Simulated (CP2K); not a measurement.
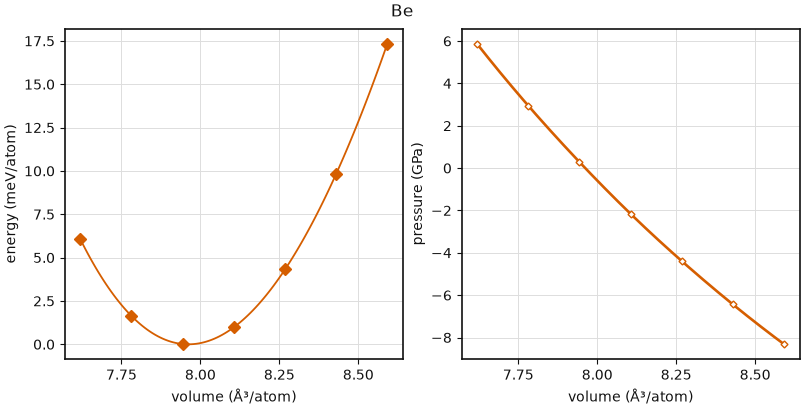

Figure. Energy and pressure against volume for Be, space group P6_3/mmc (No. 194).

A third-order Birch–Murnaghan fit gives V0 = 7.96 Å³/atom, B0 = 124 GPa and B′ = 3.2. The energy is 6.09 meV/atom at volume 7.6192 Å³/atom and 17.33 meV/atom at 8.5918 Å³/atom; the lowest computed point is at volume 7.9434 Å³/atom (0.02 meV/atom), in a single well. The pressure falls from 5.87 GPa at volume 7.6192 Å³/atom to −8.32 GPa at 8.5918 Å³/atom, and changes sign near 7.96 Å³/atom.

How it was computed, with CP2K 2026.2: DFT in Gaussian orbitals with a plane-wave density, no spin polarisation; energies at scaled volumes of the given cell, shape and fractions fixed, counted from the fit's minimum, third-order Birch-Murnaghan fit. Level: PBE.

- k mesh: 13×13×8
- occupations: Fermi–Dirac
- smearing width: 0.05 eV
- potentials: GTH PBE with UZH TZVP basis
- density cutoff: 11560 eV
- program settings: ngrids 4, basis sets Be TZVP-MOLOPT-PBE-GTH-q4, cutoff ry 850 Ry, rel cutoff ry 60 Ry

Cell as given: a = 2.285 Å, b = 2.285 Å, c = 3.584 Å, α = 90.00°, β = 90.00°, γ = 120.00°; 2 atoms.

Caveats: shape and atomic fractions are frozen while scaling, which makes layered, chain and framework solids too stiff.

Timing: the PBE equation of state behind this (2 atoms in its input) needed 2.8 min of wall time on one thread of Arm Neoverse V1. The host was shared with other jobs, which can slow a run.
